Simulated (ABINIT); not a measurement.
# Rpa calculation, with input and output: HCl (part 1 of 3)

HCl (Imm2, 2 atoms in the cell), computed with Kohn-Sham DFT of a periodic cell, RPBE, PseudoDojo NC SR PBE v0.5 stringent, RPA, no spin polarisation (ABINIT 10.8.3).

The structure derives from a Materials Project entry.

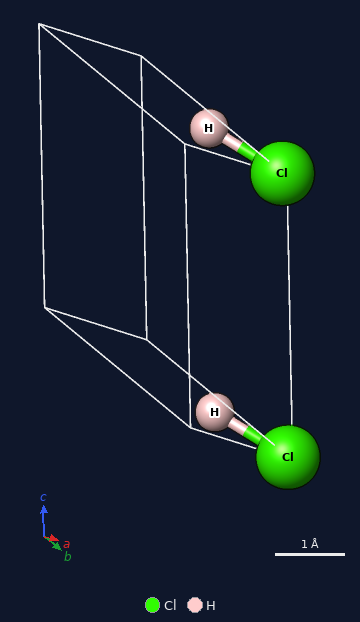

**Figure 1.** The structure as given in the input (ball-and-stick view of the cell of the calculation, seen slightly off an axis). An atom can appear more than once, as a periodic image. Near neighbours in the periodic cell (some may lie outside the picture): Cl has 1 H at 1.28 Å; H has 1 Cl at 1.28 Å.

### Input
```
ndtset 3

pp_dirpath "./"
pseudos "Cl.upf, H.upf"

acell 3*1.0 Angstrom
rprim
    -2.1253690000     2.8741810000     2.1719040000
     2.1253690000    -2.8741810000     2.1719040000
     2.1253690000     2.8741810000    -2.1719040000
ntypat 2
znucl 17 1
natom 2
typat 1 2
chkprim 0
chksymtnons 0
tolsym 1.0e-6
xred
   0.9814760000   0.9814760000            0.0
   0.6865240000   0.6865240000            0.0

ecut 979.609905 eV

kptopt 1
ngkpt 4 4 4
nshiftk 1
shiftk 0.0 0.0 0.0
istwfk *1

ixc 15

occopt 1

nstep 80
diemac 6.0

iomode 3
prteig 0
prtebands 0

nband1 4
tolvrs1 1.0e-12
prtden1 1
prtwf1 0

iscf2 -2
getden2 1
nband2 176
nbdbuf2 16
tolwfr2 1.0e-12
nstep2 120
prtden2 0

optdriver3 3
getwfk3 2
nband3 160
ecuteps3 5.2
ecutwfn3 22.0
inclvkb3 2
gwcalctyp3 1
gwrpacorr3 1
nfreqim3 8
```

Hardware: 1 thread of AMD EPYC (Zen 5), 32 GiB of memory available, shared host.

Launch command:
```bash
abinit run.abi > log 2>&1
```

### What the program printed
```
.Version 10.8.3 of ABINIT
 DATASET    1 : space group Im m 2 (# 44); Bravais oI (body-center ortho.)
================================================================================
 Values of the parameters that define the memory need for DATASET  1.
     intxc =       0    ionmov =       0      iscf =       7    lmnmax =       6
     lnmax =       6     mgfft =      45  mpssoang =       3    mqgrid =    3001
     natom =       2  nloc_mem =       1    nspden =       1   nspinor =       1
    nsppol =       1      nsym =       4    n1xccc =    2501    ntypat =       2
    occopt =       1   xclevel =       2
       mpw =        3727          nfft =       91125          nkpt =          18
================================================================================
================================================================================

 DATASET    2 : space group Im m 2 (# 44); Bravais oI (body-center ortho.)
================================================================================
 Values of the parameters that define the memory need for DATASET  2.
     intxc =       0    ionmov =       0      iscf =      -2    lmnmax =       6
     lnmax =       6     mgfft =      45  mpssoang =       3    mqgrid =    3001
     natom =       2  nloc_mem =       1    nspden =       1   nspinor =       1
    nsppol =       1      nsym =       4    n1xccc =    2501    ntypat =       2
    occopt =       1   xclevel =       2
       mpw =        3727          nfft =       91125          nkpt =          18
================================================================================
================================================================================

 DATASET    3 : space group Im m 2 (# 44); Bravais oI (body-center ortho.)
================================================================================
 Values of the parameters that define the memory need for DATASET  3.
     intxc =       0    ionmov =       0      iscf =       7    lmnmax =       6
     lnmax =       6     mgfft =      36  mpssoang =       3    mqgrid =    3001
     natom =       2  nloc_mem =       1    nspden =       1   nspinor =       1
    nsppol =       1      nsym =       4    n1xccc =    2501    ntypat =       2
    occopt =       1   xclevel =       2
       mpw =        1775          nfft =       46656          nkpt =          18
================================================================================
================================================================================

--------------------------------------------------------------------------------
------------- Echo of variables that govern the present computation ------------
--------------------------------------------------------------------------------
 -outvars: echo values of preprocessed input variables --------
            acell      1.8897261259E+00  1.8897261259E+00  1.8897261259E+00 Bohr
              amu      3.54527000E+01  1.00794000E+00
          chkprim           0
      chksymtnons           0
           diemac      6.00000000E+00
             ecut1     3.60000000E+01 Hartree
             ecut2     3.60000000E+01 Hartree
             ecut3     2.20000000E+01 Hartree
          ecuteps1     0.00000000E+00 Hartree
          ecuteps2     0.00000000E+00 Hartree
          ecuteps3     5.20000000E+00 Hartree
          ecutwfn1     0.00000000E+00 Hartree
          ecutwfn2     0.00000000E+00 Hartree
          ecutwfn3     2.20000000E+01 Hartree
           getden1          0
           getden2          1
           getden3          0
           getwfk1          0
           getwfk2          0
           getwfk3          2
        gwcalctyp1          0
        gwcalctyp2          0
        gwcalctyp3          1
        gwrpacorr1          0
        gwrpacorr2          0
        gwrpacorr3          1
             iscf1          7
             iscf2         -2
             iscf3          7
              ixc          15
           jdtset        1    2    3
         kptrlatt        4    0    0      0    4    0      0    0    4
          kptrlen      3.16168987E+01
            natom           2
            nband1          4
            nband2        176
            nband3        160
           nbdbuf1          0
           nbdbuf2         16
           nbdbuf3          0
           ndtset           3
          nfreqim1         -1
          nfreqim2         -1
          nfreqim3          8
            ngfft1         45      45      45
            ngfft2         45      45      45
            ngfft3         36      36      36
             nkpt          18
           npweps1          0
           npweps2          0
           npweps3        189
            nstep1         80
            nstep2        120
            nstep3         80
             nsym           4
           ntypat           2
        optdriver1          0
        optdriver2          0
        optdriver3          3
           prtden1          1
           prtden2          0
           prtden3          1
        prtebands           0
           prteig           0
            prtwf1          0
            prtwf2          1
            prtwf3          1
            rprim     -2.1253690000E+00  2.8741810000E+00  2.1719040000E+00
                       2.1253690000E+00 -2.8741810000E+00  2.1719040000E+00
                       2.1253690000E+00  2.8741810000E+00 -2.1719040000E+00
          spgroup          44
           tolsym      1.00000000E-06
           tolvrs1     1.00000000E-12
           tolvrs2     0.00000000E+00
           tolvrs3     0.00000000E+00
           tolwfr1     0.00000000E+00
           tolwfr2     1.00000000E-12
           tolwfr3     0.00000000E+00
            typat      1  2
           xangst      6.9976243180E-17  1.5963268916E-16  4.2633433006E+00
                       2.6248290456E-16 -2.2790534993E-16  2.9821284434E+00
            xcart      1.3223593493E-16  3.0166206325E-16  8.0565512189E+00
                       4.9602080235E-16 -4.3067869399E-16  5.6354060303E+00
             xred      9.8147600000E-01  9.8147600000E-01  3.5982087213E-17
                       6.8652400000E-01  6.8652400000E-01  4.2882701720E-18
            znucl       17.00000    1.00000

================================================================================

 chkinp: Checking input parameters for consistency, jdtset=   1.

 chkinp: Checking input parameters for consistency, jdtset=   2.

 chkinp: Checking input parameters for consistency, jdtset=   3.

================================================================================
== DATASET  1 ==================================================================

--- !DatasetInfo
iteration_state: {dtset: 1, }
dimensions: {natom: 2, nkpt: 18, mband: 4, nsppol: 1, nspinor: 1, nspden: 1, mpw: 3727, }
cutoff_energies: {ecut:  36.0, pawecutdg:  -1.0, }
electrons: {nelect:   8.00000000E+00, charge:   0.00000000E+00, occopt:   1.00000000E+00, tsmear:   1.00000000E-02, }
meta: {optdriver: 0, ionmov: 0, optcell: 0, iscf: 7, paral_kgb: 0, }
...

 Exchange-correlation functional for the present dataset will be:
  GGA: RPBE functional - ixc=15
  Hammer, L. B. Hansen, and J. K. Norskov, PRB 59, 7413 (1999)

 Real(R)+Recip(G) space primitive vectors, cartesian coordinates (Bohr,Bohr^-1):
 R(1)= -4.0163653  5.4314149  4.1043037  G(1)=  0.0000000  0.0920570  0.1218233
 R(2)=  4.0163653 -5.4314149  4.1043037  G(2)=  0.1244907  0.0000000  0.1218233
 R(3)=  4.0163653  5.4314149 -4.1043037  G(3)=  0.1244907  0.0920570  0.0000000
 Unit cell volume ucvol=  3.5813410E+02 bohr^3
 Angles (23,13,12)=  1.18921441E+02  9.31896065E+01  1.17435492E+02 degrees

 getcut: wavevector=  0.0000  0.0000  0.0000  ngfft=  45  45  45
         ecut(hartree)=     36.000   => boxcut(ratio)=   2.06136

--- Pseudopotential description ------------------------------------------------
- pspini: atom type   1  psp file is ./Cl.upf
  17.00000   7.00000  171031                  znucl, zion, pspdat
12 -101130 2 -1 1028                          pspcod,pspxc,lmax,lloc,mmax
     nproj     2     2     2

- pspini: atom type   2  psp file is ./H.upf
   1.00000   1.00000  171031                  znucl, zion, pspdat
12 -101130 1 -1 1166                          pspcod,pspxc,lmax,lloc,mmax
     nproj     2     1     0

   7.59170757E+01                                ecore*ucvol(ha*bohr**3)
--------------------------------------------------------------------------------

================================================================================

--- !BeginCycle
iteration_state: {dtset: 1, }
solver: {iscf: 7, nstep: 80, nline: 4, wfoptalg: 0, }
tolerances: {tolvrs: 1.00E-12, }
...

     iter   Etot(hartree)      deltaE(h)  residm     vres2
 ETOT  1  -17.030330799337    -1.703E+01 2.372E-02 1.710E+02
 ETOT  2  -17.040119751066    -9.789E-03 8.991E-07 1.593E+01
 ETOT  3  -17.040910618431    -7.909E-04 5.182E-06 3.470E-01
 ETOT  4  -17.040921361298    -1.074E-05 1.454E-07 4.626E-02
 ETOT  5  -17.040923899446    -2.538E-06 2.274E-08 1.245E-03
 ETOT  6  -17.040923928807    -2.936E-08 6.608E-09 1.555E-04
 ETOT  7  -17.040923949709    -2.090E-08 1.956E-09 4.351E-06
 ETOT  8  -17.040923950111    -4.015E-10 2.663E-11 1.065E-07
 ETOT  9  -17.040923950114    -3.414E-12 2.429E-14 6.699E-09
 ETOT 10  -17.040923950114    -8.527E-14 1.878E-14 1.954E-10
 ETOT 11  -17.040923950114     2.878E-13 1.337E-16 4.898E-12
 ETOT 12  -17.040923950114     1.315E-13 6.208E-19 1.276E-13

 At SCF step   12       vres2   =  1.28E-13 < tolvrs=  1.00E-12 =>converged.

 Cartesian components of stress tensor (hartree/bohr^3)
  sigma(1 1)= -2.42878734E-05  sigma(3 2)=  0.00000000E+00
  sigma(2 2)= -1.54750670E-05  sigma(3 1)=  0.00000000E+00
  sigma(3 3)= -5.16275821E-05  sigma(2 1)=  0.00000000E+00

--- !ResultsGS
iteration_state: {dtset: 1, }
comment   : Summary of ground state results
lattice_vectors:
- [ -4.0163653,   5.4314149,   4.1043037, ]
- [  4.0163653,  -5.4314149,   4.1043037, ]
- [  4.0163653,   5.4314149,  -4.1043037, ]
lattice_lengths: [   7.90422,    7.90422,    7.90422, ]
lattice_angles: [118.921,  93.190, 117.435, ] # degrees, (23, 13, 12)
lattice_volume:   3.5813410E+02
convergence: {deltae:  1.315E-13, res2:  1.276E-13, residm:  6.208E-19, diffor: null, }
etotal    :  -1.70409240E+01
entropy   :   0.00000000E+00
fermie    :  -1.44038072E-01
cartesian_stress_tensor: # hartree/bohr^3
- [ -2.42878734E-05,   0.00000000E+00,   0.00000000E+00, ]
- [  0.00000000E+00,  -1.54750670E-05,   0.00000000E+00, ]
- [  0.00000000E+00,   0.00000000E+00,  -5.16275821E-05, ]
pressure_GPa:   8.9627E-01
xred      :
- [  9.8148E-01,   9.8148E-01,   3.5982E-17, Cl]
- [  6.8652E-01,   6.8652E-01,   4.2883E-18,  H]
cartesian_forces: # hartree/bohr
- [ -1.36918989E-19,   1.91337623E-20,   2.27388897E-03, ]
- [  1.36918989E-19,  -1.91337623E-20,  -2.27388897E-03, ]
force_length_stats: {min:   2.27388897E-03, max:   2.27388897E-03, mean:   2.27388897E-03, }
...

 Integrated electronic density in atomic spheres:
 ------------------------------------------------
 Atom  Sphere_radius  Integrated_density
    1        2.00000          5.14654959
    2        2.00000          2.03236076
================================================================================

 ----iterations are completed or convergence reached----

 Mean square residual over all n,k,spin=   23.543E-20; max=  62.080E-20
 reduced coordinates (array xred) for    2 atoms
       0.981476000000      0.981476000000      0.000000000000
       0.686524000000      0.686524000000      0.000000000000
 rms dE/dt=  9.3327E-03; max dE/dt=  9.3329E-03; dE/dt below (all hartree)
    1      -0.009332857887     -0.009332857887      0.009332857887
    2       0.009332604119      0.009332604119     -0.009332604119

 cartesian coordinates (angstrom) at end:
    1      0.00000000000000     0.00000000000000     4.26334330060800
    2      0.00000000000000    -0.00000000000000     2.98212844339200

 cartesian forces (hartree/bohr) at end:
    1     -0.00000000000000     0.00000000000000     0.00227388897437
    2      0.00000000000000    -0.00000000000000    -0.00227388897437
 frms,max,avg= 1.3128304E-03 2.2738890E-03   0.000E+00  0.000E+00  3.091E-08 h/b

 cartesian forces (eV/Angstrom) at end:
    1     -0.00000000000000     0.00000000000000     0.11692807235320
    2      0.00000000000000    -0.00000000000000    -0.11692807235320
 frms,max,avg= 6.7508454E-02 1.1692807E-01   0.000E+00  0.000E+00  1.590E-06 e/A
 length scales=  1.889726125908  1.889726125908  1.889726125908 bohr
              =  1.000000000000  1.000000000000  1.000000000000 angstroms
 Fermi (or HOMO) energy (hartree) =  -0.14404   Average Vxc (hartree)=  -0.21412
 Eigenvalues (hartree) for nkpt=  18  k points:
 kpt#   1, nband=  4, wtk=  0.01563, kpt=  0.0000  0.0000  0.0000 (reduced coord)
  -0.64935   -0.28457   -0.14440   -0.14404
 prteigrs : prtvol=0 or 1, do not print more k-points.

--- !EnergyTerms
iteration_state     : {dtset: 1, }
comment             : Components of total free energy in Hartree
kinetic             :  6.10977815168359E+00
hartree             :  4.36845470681169E+00
xc                  : -4.83704280625638E+00
Ewald energy        : -9.88677228700087E+00
psp_core            :  2.11979467195866E-01
local_psp           : -1.51379989788630E+01
non_local_psp       :  2.13067779631516E+00
total_energy        : -1.70409239501140E+01
total_energy_eV     : -4.63707163594940E+02
band_energy         : -2.52367861488568E+00
...

 Cartesian components of stress tensor (hartree/bohr^3)
  sigma(1 1)= -2.42878734E-05  sigma(3 2)=  0.00000000E+00
  sigma(2 2)= -1.54750670E-05  sigma(3 1)=  0.00000000E+00
  sigma(3 3)= -5.16275821E-05  sigma(2 1)=  0.00000000E+00

-Cartesian components of stress tensor (GPa)         [Pressure=  8.9627E-01 GPa]
- sigma(1 1)= -7.14573907E-01  sigma(3 2)=  0.00000000E+00
- sigma(2 2)= -4.55292190E-01  sigma(3 1)=  0.00000000E+00
- sigma(3 3)= -1.51893591E+00  sigma(2 1)=  0.00000000E+00

================================================================================
== DATASET  2 ==================================================================

--- !DatasetInfo
iteration_state: {dtset: 2, }
dimensions: {natom: 2, nkpt: 18, mband: 176, nsppol: 1, nspinor: 1, nspden: 1, mpw: 3727, }
cutoff_energies: {ecut:  36.0, pawecutdg:  -1.0, }
electrons: {nelect:   8.00000000E+00, charge:   0.00000000E+00, occopt:   1.00000000E+00, tsmear:   1.00000000E-02, }
meta: {optdriver: 0, ionmov: 0, optcell: 0, iscf: -2, paral_kgb: 0, }
...

 mkfilename : getden/=0, take file _DEN from output of DATASET   1.

 Exchange-correlation functional for the present dataset will be:
  GGA: RPBE functional - ixc=15
  Hammer, L. B. Hansen, and J. K. Norskov, PRB 59, 7413 (1999)

 Real(R)+Recip(G) space primitive vectors, cartesian coordinates (Bohr,Bohr^-1):
 R(1)= -4.0163653  5.4314149  4.1043037  G(1)=  0.0000000  0.0920570  0.1218233
 R(2)=  4.0163653 -5.4314149  4.1043037  G(2)=  0.1244907  0.0000000  0.1218233
 R(3)=  4.0163653  5.4314149 -4.1043037  G(3)=  0.1244907  0.0920570  0.0000000
 Unit cell volume ucvol=  3.5813410E+02 bohr^3
 Angles (23,13,12)=  1.18921441E+02  9.31896065E+01  1.17435492E+02 degrees

 getcut: wavevector=  0.0000  0.0000  0.0000  ngfft=  45  45  45
         ecut(hartree)=     36.000   => boxcut(ratio)=   2.06136
--------------------------------------------------------------------------------
```

The ABINIT run behind this (2 atoms in its input) needed 8.6 min of wall time on one thread of AMD EPYC 9R45 (Zen 5). The machine was shared with other jobs.
